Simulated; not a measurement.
**Single-point calculation of LiHfSe$_{2}$**

LiHfSe$_{2}$ (4 atoms in the cell), computed with DFT PBE, spin-orbit coupling, plane waves, PAW.

The structure derives from a Materials Project entry. It belongs to a series of runs on one base structure; here: volume × 1.05, atoms carried along. Figures and captions count atoms from 1; the log counts them from 0 in places.

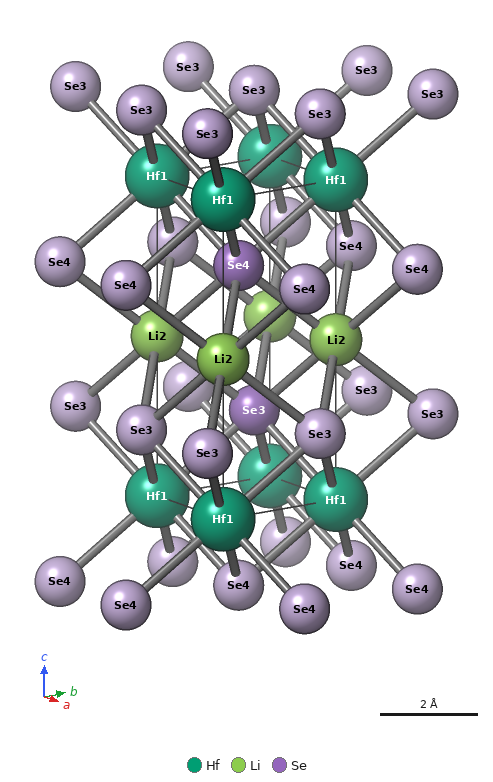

Fig. 1: The input geometry (ball-and-stick view of the cell of the calculation, seen slightly off an axis; neighbours outside the cell are drawn fainter; atoms are numbered from 1 in the order of the input). An atom can appear more than once, as a periodic image.

Summary:

- outcome: converged
- space group (tolerance 0.01 Å): P-3m1 (164)
- electrons treated: 61
- free energy: −26888.2804 eV
- Fermi energy: 11.856 eV
- gap on the k-point mesh: none (metallic)
- net moment of the cell: 0.00 μB
- integrated absolute moment: 0.00 μB
- pressure: −3.00 GPa
- largest force (length of the vector): 0.360 eV/Å
- hardware: 8 threads of Arm Neoverse V1, 24 GiB of memory available, shared host
- wall time: 9.6 s (CPU time 66 s)
- peak memory: 1.2 GiB

Input:
```yaml
crystal:
  lattice:
    - [3.7621266364, 0.0, 0.0]
    - [-1.8810633182, 3.2580972394, 0.0]
    - [0.0, 0.0, 6.7242406291]
  atoms:
    - { symbol: Hf, position: [0.0, 0.0, 0.0] }
    - { symbol: Li, position: [0.0, 0.0, 0.5] }
    - { symbol: Se, position: [0.3333333333, 0.6666666667, 0.2513546413] }
    - { symbol: Se, position: [0.6666666667, 0.3333333333, 0.7486453587] }
basis:
  ecutwfc: 420
  ecutrho_ratio: 4
kpoints:
  mp_grid: { grid: [6, 6, 4] }
hamiltonian:
  xc: pbe
scf:
  occupations: { method: gaussian, width: 0.05 }
output:
  forces: true
  stress: true
  eigenvalues: true
  populations: true
  topological_invariants: true
magnetization:
  noncollinear: true
  spin_orbit: true
```

Launched with:
```bash
dft run input.yaml --threads 8 --pin off --max-ram 15360MiB --backend cpu --events-out ev --progress --plain --runs-dir out
```

Log:
```
band count auto-derived: 92 (N_el = 61.0; filled up to band 61; 74 without output.topological_invariants, output.pair_interaction, output.eigenstates.de_dk, output.active_space.bands or, under a hybrid functional, output.transmission)
Engine: dft, aarch64-unknown-linux-gnu
Pseudopotentials: kind: paw_fr
Pseudopotential: Hf, paw_fr, valence charge 26, recommended cutoff 420 eV (normal), Hf.paw#standard-fr
Pseudopotential: Li, paw_fr, valence charge 3, recommended cutoff 420 eV (normal), Li.paw#standard-fr
Pseudopotential: Se, paw_fr, valence charge 16, recommended cutoff 420 eV (normal), Se.paw#standard-fr
Functional definition: PBE
  parameter kappa = 0.804
  parameter beta = 0.06672455060314922
  exchange = pbe_x(kappa = kappa, mu = beta*pi^2/3)
  correlation = pbe_c(beta = beta)
non-collinear run that drives no moment, with spin-orbit: no starting moment large enough to seed its density (crystal.atoms[].spin), no starting occupations that ask for one, no magnetisation constraint and no magnetic field, so the semilocal B_xc is pinned to zero
Crystal: 4 atoms, lattice volume = 82.422 Å³
Basis set: ecut = 420 eV, 1619 PW (Γ), exchange–correlation on 54×54×90 points (8 copies of the dense FFT grid, shifted against one another)
Bands: 92, of which v1, the nominal top of the filled ones, is band 61 counted from 1 (60 counted from 0)
Symmetry: 12 space group operations + 12 with time reversal
Magnetic group: BNS 164.86 (UNI 1316), of the structure as read, at distance tolerance 4.4e-5 Å
k-points: 24 of 144
Projection manifold: j_resolved (fully-relativistic pseudo-atomic orbitals)
Non-local potential: Hf, projectors of the file, l = 0: 3, l = 1: 4, l = 2: 4, l = 3: 6
Non-local potential: Li, projectors of the file, l = 0: 3, l = 1: 4, l = 2: 2
Non-local potential: Se, projectors of the file, l = 0: 2, l = 1: 4, l = 2: 6, l = 3: 2
PAW form: soft (Blöchl's): semilocal exchange-correlation on the pseudo side does not see the compensation charge
PAW one-centre angular grid: Hf, 590 points (default); XC on 64 Gauss nodes
PAW one-centre angular grid: Li, 110 points (default); XC on 64 Gauss nodes
PAW one-centre angular grid: Se, 590 points (default); XC on 96 Gauss nodes
Initial density: superposition of atomic densities (chi_scale 0.1, normalization cell, long waves kept (reshape's long-wave potential 0.18 eV rms))
Initial wavefunctions: pseudopotential atomic-orbital guess
Functional: x = pbe(κ = 0.804, μ = 0.2195149727645171), c = pbe(β = 0.06672455060314922)
SCF iter   1: F=—  HF=-26896.260070 eV  |F-HF|=—  |Δ(HF+E_count)|=         —  Δρ=1.41e-1  dr2=5.73e1  dr2_m=0.00e0 (ungated)  ethr=3.10e-3  |M|=0.00e0 ∫|m|=0.00e0 μB  |m|>n=0.0e0 m-floor=0.0e0 τ_xc=0.0e0  β_m=0.30  ⟨swp⟩=6.1  Hψ=6284  notcnv=0  defer=302
preconditioner: auto → Resta (q_TF=auto, 2.595 Å⁻¹)  ε∞=2.6  [insulator: Δε(μ)=0.070 eV  Ē_g=18.230 eV  σ=0.050 eV  W_gap=0.66  n_scr=22 (ndim 8)  ℏωp=22.8 eV  f_vac=0.000  D(μ)=1.31/eV (n_scr^D=2)  ε∞_Penn≈2.6]
spin=Noncollinear: Resta preconditioning applied to the charge; magnetization (m_x, m_y, m_z) channels mix plain (no charge-response kernel on spin).
SCF iter   2: F=—  HF=-26888.657483 eV  |F-HF|=—  |Δ(HF+E_count)|=    7.60e0  Δρ=3.12e-2  dr2=5.69e-1  dr2_m=0.00e0 (ungated)  ethr=3.10e-3  |M|=0.00e0 ∫|m|=0.00e0 μB  |m|>n=0.0e0 m-floor=0.0e0 τ_xc=0.0e0  β_m=0.30  ⟨swp⟩=3.0  Hψ=2148  notcnv=0  defer=594
SCF iter   3: F=—  HF=-26888.384001 eV  |F-HF|=—  |Δ(HF+E_count)|=   2.73e-1  Δρ=2.44e-2  dr2=3.02e-1  dr2_m=0.00e0 (ungated)  ethr=9.33e-4  |M|=0.00e0 ∫|m|=0.00e0 μB  |m|>n=0.0e0 m-floor=0.0e0 τ_xc=0.0e0  β_m=0.49  ⟨swp⟩=2.0  Hψ=1595  notcnv=0  defer=604
SCF iter   4: F=—  HF=-26888.273724 eV  |F-HF|=—  |Δ(HF+E_count)|=   1.10e-1  Δρ=8.33e-3  dr2=3.47e-2  dr2_m=0.00e0 (ungated)  ethr=4.95e-4  |M|=0.00e0 ∫|m|=0.00e0 μB  |m|>n=0.0e0 m-floor=0.0e0 τ_xc=0.0e0  β_m=0.57  ⟨swp⟩=2.1  Hψ=1665  notcnv=0  defer=606
SCF iter   5: F=—  HF=-26888.280545 eV  |F-HF|=—  |Δ(HF+E_count)|=   6.82e-3  Δρ=2.60e-3  dr2=4.22e-3  dr2_m=0.00e0 (ungated)  ethr=5.69e-5  |M|=0.00e0 ∫|m|=0.00e0 μB  |m|>n=0.0e0 m-floor=0.0e0 τ_xc=0.0e0  β_m=0.69  ⟨swp⟩=2.0  Hψ=1602  notcnv=0  defer=606
SCF iter   6: F=—  HF=-26888.280454 eV  |F-HF|=—  |Δ(HF+E_count)|=   9.07e-5  Δρ=7.21e-4  dr2=8.07e-4  dr2_m=0.00e0 (ungated)  ethr=6.92e-6  |M|=0.00e0 ∫|m|=0.00e0 μB  |m|>n=0.0e0 m-floor=0.0e0 τ_xc=0.0e0  β_m=0.68  ⟨swp⟩=2.0  Hψ=1423  notcnv=0  defer=606
SCF iter   7: F=—  HF=-26888.280350 eV  |F-HF|=—  |Δ(HF+E_count)|=   1.04e-4  Δρ=2.43e-4  dr2=8.03e-5  dr2_m=0.00e0 (ungated)  ethr=1.32e-6  |M|=0.00e0 ∫|m|=0.00e0 μB  |m|>n=0.0e0 m-floor=0.0e0 τ_xc=0.0e0  β_m=0.84  ⟨swp⟩=2.0  Hψ=1521  notcnv=0  defer=606
SCF iter   8: F=—  HF=-26888.280395 eV  |F-HF|=—  |Δ(HF+E_count)|=   4.51e-5  Δρ=9.21e-5  dr2=1.03e-5  dr2_m=0.00e0 (ungated)  ethr=1.32e-7  |M|=0.00e0 ∫|m|=0.00e0 μB  |m|>n=0.0e0 m-floor=0.0e0 τ_xc=0.0e0  β_m=0.82  ⟨swp⟩=2.0  Hψ=1698  notcnv=0  defer=606
SCF iter   9: F=—  HF=-26888.280397 eV  |F-HF|=—  |Δ(HF+E_count)|=   1.69e-6  Δρ=5.12e-5  dr2=5.99e-6  dr2_m=0.00e0 (ungated)  ethr=1.68e-8  |M|=0.00e0 ∫|m|=0.00e0 μB  |m|>n=0.0e0 m-floor=0.0e0 τ_xc=0.0e0  β_m=0.91  ⟨swp⟩=2.0  Hψ=1517  notcnv=0  defer=606
SCF iter  10: F=-26888.280396 eV  HF=-26888.280396 eV  |F-HF|=5.64e-9  |Δ(HF+E_count)|=   1.26e-6  Δρ=3.77e-6  dr2=1.06e-8  dr2_m=0.00e0 (ungated)  ethr=1.64e-10  |M|=0.00e0 ∫|m|=0.00e0 μB  |m|>n=0.0e0 m-floor=0.0e0 τ_xc=0.0e0  ⟨swp⟩=11.4  Hψ=6804  notcnv=0
Converged-ψ floor refinement (derivative, response, wavefunction or occupation consumer): ⟨swp⟩=6.6  Hψ=8654  notcnv=0
SCF 1 converged in 10 iterations: F = -26888.280396 eV  dr2 = 1.06e-8
  greatest PAW one-centre occupation: 1.000 electrons in one spin orbital (limit 2), on the Li atom at site 1 (counted from 0), in its partial waves of l = 0
```

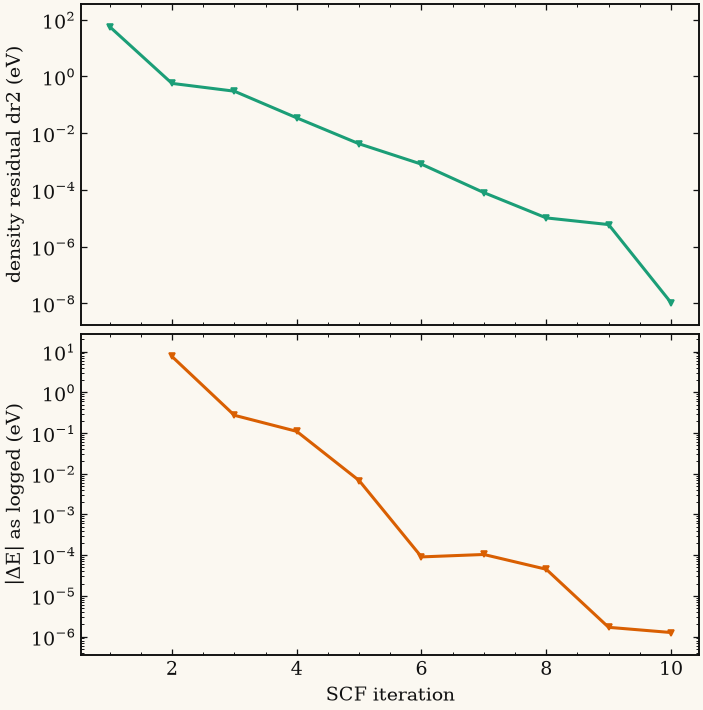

Fig. 2: Convergence of the self-consistent field: density residual dr2 and size of the energy change against the SCF iteration. The residual falls at every step.

```
SCF converged after 10 iterations
Magnetization: |M| = 0.0000 μB,  M = (+0.0000, +0.0000, +0.0000) μB
Absolute magnetization: 0.0000 μB (∫|m|)
  site 0: m = (+0.0000, +0.0000, +0.0000) μB, |m| = 0.0000 μB  (R = 1.14 Å)
  site 1: m = (+0.0000, +0.0000, +0.0000) μB, |m| = 0.0000 μB  (R = 1.13 Å)
  site 2: m = (+0.0000, +0.0000, +0.0000) μB, |m| = 0.0000 μB  (R = 1.13 Å)
  site 3: m = (+0.0000, +0.0000, +0.0000) μB, |m| = 0.0000 μB  (R = 1.13 Å)
Free energy (F): -26888.280396 eV
Harris-Foulkes:  -26888.280396 eV  (|F-HF|=5.64e-9)
Internal energy: -26888.278748 eV  (E = F + TS)
E sigma→0 (E₀):  -26888.279572 eV
Entropy (-TS):   -0.001648 eV (-0.412 meV/atom)
Fermi energy:    11.855506 eV
--- Per-component energies (eV) ---
  E_band       = -948.481667
  E_kinetic    = 680.705642
  E_local      = -12153.253253  (includes V_loc(G=0)·N_el)
  E_nonlocal   = -2471.138082
  E_hartree    = 5809.296318
  E_xc         = -518.874848
  E_vxc        = -476.586367  (∫ρ·V_xc dr)
  E_paw        = -10788.382126  (= ΣΔE_a)
  E_vpaw       = 1853.199027  (= ΣTr[D̂ρ^β])
  E_aug_tail   = -0.001180  (compensation charges beyond the density's cutoff)
  E_ewald      = -7446.631219
  E_smearing   = -0.001648  (= −TS)
  E_closure    = -0.000000  (closes the sum)
  Σ components = -26888.280396   (vs F -26888.280396, Δ=0.00e0)
--- Forces (eV/Å), atoms counted from 1 ---
  atom   1  Hf     0.00000000     0.00000000     0.00000000
  atom   2  Li     0.00000000     0.00000000     0.00000000
  atom   3  Se     0.00000000    -0.00000000    -0.36011156
  atom   4  Se     0.00000000     0.00000000     0.36011156
  max |Σ_I F_I| component: 2.63e-31 eV/Å
--- Stress (GPa, compression-positive) ---
       -3.032756      -0.000000       0.000000
       -0.000000      -3.032756      -0.000000
       -0.000000      -0.000000      -2.922732
  P = ⅓ Tr σ = -2.9961 GPa (-29.961 kbar)
--- Band table (eV; the first three rows and the last of 24) ---
  k-point 0: bands = ["-51.3679", "-51.3679", "-37.0054", "-37.0054", "-37.0053", "-37.0053", "-36.9966", "-36.9966", "-36.9966", "-36.9966", "-36.1118", "-36.1118", "-36.1117", "-36.1117", "-36.1106", "-36.1106", "-36.1105", "-36.1105", "-36.1007", "-36.1007", "-36.1006", "-36.1006", "-35.3354", "-35.3354", "-25.6811", "-25.6811", "-17.9361", "-17.9361", "-17.9238", "-17.9238", "-2.8906", "-2.8906", "-2.3434", "-2.3434", "-2.2904", "-2.2904", "-2.2851", "-2.2851", "-1.8903", "-1.8903", "-0.5638", "-0.5638", "-0.5572", "-0.5572", "-0.5392", "-0.5392", "-0.5255", "-0.5255", "5.2120", "5.2120", "8.3815", "8.3815", "8.5059", "8.5059", "9.4146", "9.4146", "10.1784", "10.1784", "10.4421", "10.4421", "11.8169", "11.8169", "12.3775", "12.3775", "12.4669", "12.4669", "13.7843", "13.7843", "14.7089", "14.7089", "14.7689", "14.7689", "14.9272", "14.9272", "17.9593", "17.9593", "18.0303", "18.0303", "19.6528", "19.6528", "20.7174", "20.7174", "21.2760", "21.2760", "21.8419", "21.8419", "21.9409", "21.9409", "22.5314", "22.5314", "22.5901", "22.5901"]
  k-point 1: bands = ["-51.3679", "-51.3679", "-37.0054", "-37.0054", "-37.0053", "-37.0053", "-36.9967", "-36.9967", "-36.9966", "-36.9966", "-36.1118", "-36.1118", "-36.1117", "-36.1117", "-36.1106", "-36.1106", "-36.1105", "-36.1105", "-36.1007", "-36.1007", "-36.1006", "-36.1006", "-35.3354", "-35.3354", "-25.6811", "-25.6811", "-17.9361", "-17.9361", "-17.9238", "-17.9238", "-2.8064", "-2.8064", "-2.3529", "-2.3529", "-2.2904", "-2.2904", "-2.2861", "-2.2861", "-2.0022", "-2.0022", "-0.5652", "-0.5652", "-0.5573", "-0.5573", "-0.5392", "-0.5392", "-0.5275", "-0.5275", "5.5884", "5.5884", "8.3988", "8.3988", "8.5228", "8.5228", "8.5331", "8.5331", "10.0771", "10.0771", "10.3936", "10.3936", "12.1324", "12.1324", "12.3442", "12.3442", "12.4878", "12.4878", "14.3840", "14.3840", "14.8373", "14.8373", "14.9174", "14.9174", "15.2407", "15.2407", "18.2968", "18.2968", "18.3796", "18.3796", "18.9801", "18.9801", "20.0756", "20.0756", "20.4055", "20.4055", "20.5359", "20.5359", "20.9550", "20.9550", "23.2033", "23.2033", "23.2268", "23.2268"]
  k-point 2: bands = ["-51.3679", "-51.3679", "-37.0053", "-37.0053", "-37.0053", "-37.0053", "-36.9967", "-36.9967", "-36.9966", "-36.9966", "-36.1118", "-36.1118", "-36.1117", "-36.1117", "-36.1106", "-36.1106", "-36.1105", "-36.1105", "-36.1007", "-36.1007", "-36.1006", "-36.1006", "-35.3354", "-35.3354", "-25.6811", "-25.6811", "-17.9361", "-17.9361", "-17.9238", "-17.9238", "-2.6825", "-2.6825", "-2.3857", "-2.3857", "-2.2904", "-2.2904", "-2.2883", "-2.2883", "-2.1284", "-2.1284", "-0.5665", "-0.5665", "-0.5574", "-0.5574", "-0.5392", "-0.5392", "-0.5292", "-0.5292", "6.2030", "6.2030", "7.5704", "7.5704", "8.4184", "8.4184", "8.5404", "8.5404", "10.0205", "10.0205", "10.3459", "10.3459", "12.1875", "12.1875", "12.3108", "12.3108", "12.4886", "12.4886", "14.9818", "14.9818", "15.0819", "15.0819", "15.3516", "15.3516", "15.5539", "15.5539", "18.0748", "18.0748", "18.9337", "18.9337", "19.1310", "19.1310", "19.1519", "19.1519", "19.2667", "19.2667", "19.7388", "19.7388", "21.2049", "21.2049", "22.4704", "22.4704", "22.4935", "22.4935"]
  k-point 23: bands = ["-51.3639", "-51.3639", "-37.0053", "-37.0053", "-37.0053", "-37.0053", "-36.9964", "-36.9964", "-36.9963", "-36.9963", "-36.1116", "-36.1116", "-36.1115", "-36.1115", "-36.1107", "-36.1107", "-36.1106", "-36.1106", "-36.1003", "-36.1003", "-36.1001", "-36.1001", "-35.3339", "-35.3339", "-25.7052", "-25.7052", "-18.0363", "-18.0363", "-17.9450", "-17.9450", "-2.3174", "-2.3174", "-2.3127", "-2.3127", "-2.2811", "-2.2811", "-1.6680", "-1.6680", "-1.5971", "-1.5971", "-0.5737", "-0.5737", "-0.5363", "-0.5363", "-0.5284", "-0.5284", "-0.5236", "-0.5236", "6.3417", "6.3417", "6.5963", "6.5963", "6.6219", "6.6219", "7.5060", "7.5060", "8.0741", "8.0741", "8.0961", "8.0961", "12.6448", "12.6448", "12.7684", "12.7684", "13.1351", "13.1351", "15.6902", "15.6902", "15.7410", "15.7410", "16.7438", "16.7438", "16.9267", "16.9267", "17.0604", "17.0604", "17.5047", "17.5047", "20.0287", "20.0287", "20.2716", "20.2716", "20.3005", "20.3005", "20.4637", "20.4637", "22.5474", "22.5474", "22.6152", "22.6152", "24.5691", "24.5691"]
--- Löwdin populations: 4 sites ---
  site symbol       q [e]
     0     Hf     25.4995
     1     Li      2.3558
     2     Se     16.4763
     3     Se     16.4763
  spilling = 0.003148 (of n_electrons = 61.000000)
--- Topological invariants of the lowest 61 bands, as many as the electrons (of this functional, at the state reached) ---
  no Z2 indices: the filled and the empty bands touch
  bands 61 and 62 are not found separated in these cells of the mesh, within one of each symmetry-equivalent set of those that the search began with, neighbours on one line: 42
    smallest gap kept 0 eV, known to 4.6e-4 eV, at k = (0.3333, 0.5000, 0.5000) in reciprocal vectors, cells: 42
  smallest direct gap kept (no minimum is searched for): 0 eV, known to 4.6e-4 eV, at k = (0.0000, 0.0000, 0.0000) in reciprocal vectors
  plane       ν
  k1 = 0      –   in a cell that reaches it, or an image of one, bands 61 and 62 touch: smallest gap kept 0 eV, known to 4.6e-4 eV, at k = (0.0000, 0.0000, 0.2500) in reciprocal vectors
  k1 = 1/2    –   in a cell that reaches it, or an image of one, bands 61 and 62 touch: smallest gap kept 0 eV, known to 4.6e-4 eV, at k = (0.0000, 0.5000, 0.2500) in reciprocal vectors
  k2 = 0      –   in a cell that reaches it, or an image of one, bands 61 and 62 touch: smallest gap kept 0 eV, known to 4.6e-4 eV, at k = (0.0000, 0.0000, 0.2500) in reciprocal vectors
  k2 = 1/2    –   in a cell that reaches it, or an image of one, bands 61 and 62 touch: smallest gap kept 0 eV, known to 4.6e-4 eV, at k = (0.0000, 0.5000, 0.2500) in reciprocal vectors
  k3 = 0      –   in a cell that reaches it, or an image of one, bands 61 and 62 touch: smallest gap kept 0 eV, known to 4.6e-4 eV, at k = (0.0000, 0.0000, 0.0000) in reciprocal vectors
  k3 = 1/2    –   in a cell that reaches it, or an image of one, bands 61 and 62 touch: smallest gap kept 0 eV, known to 4.6e-4 eV, at k = (0.0000, 0.0000, 0.2500) in reciprocal vectors
```

File populations.tsv:
```
# site	symbol	l	j	q
# orbitals = lowdin
# n_electrons = 61.000000
# spilling = 0.003148
0	Hf	0_5S	0.5	1.978894
0	Hf	0_6S	0.5	0.568198
0	Hf	1_5P	0.5	1.998858
0	Hf	1_5P	1.5	3.996624
0	Hf	2_5D	1.5	1.263847
0	Hf	2_5D	2.5	1.694632
0	Hf	3_4F	2.5	5.999366
0	Hf	3_4F	3.5	7.999041
1	Li	0_1S	0.5	1.983280
1	Li	0_2S	0.5	0.372563
2	Se	0_4S	0.5	1.750253
2	Se	1_4P	0.5	1.600371
2	Se	1_4P	1.5	3.126179
2	Se	2_3D	1.5	3.999808
2	Se	2_3D	2.5	5.999738
3	Se	0_4S	0.5	1.750253
3	Se	1_4P	0.5	1.600371
3	Se	1_4P	1.5	3.126179
3	Se	2_3D	1.5	3.999808
3	Se	2_3D	2.5	5.999738
```

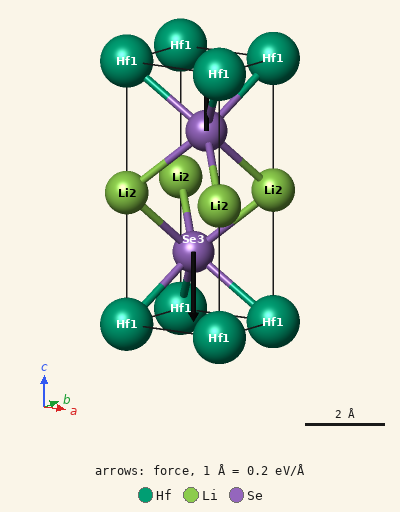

Fig. 3: Forces on the atoms as black arrows (ball-and-stick view of the cell of the calculation, seen slightly off an axis; atoms are numbered from 1 in the order of the input). The largest act on Se3, Se4 (0.36 eV/Å). The geometry is not a stationary point of this energy.

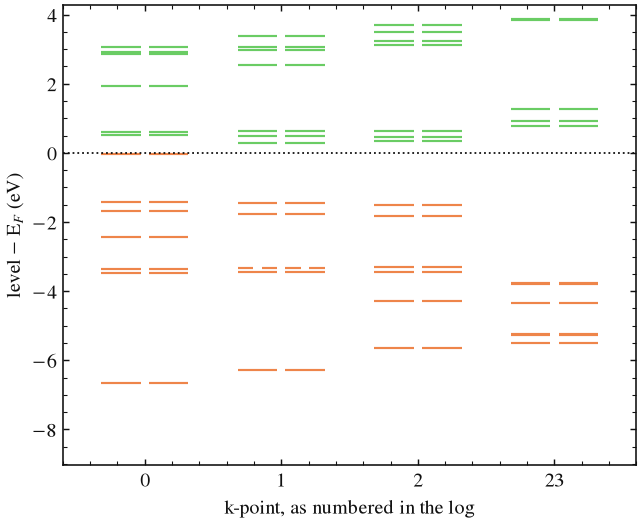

Fig. 4: Kohn–Sham levels near the Fermi level (dotted) at the few k-points that the log prints; levels within 0.02 eV of each other stand side by side. The system is metallic on the full mesh.
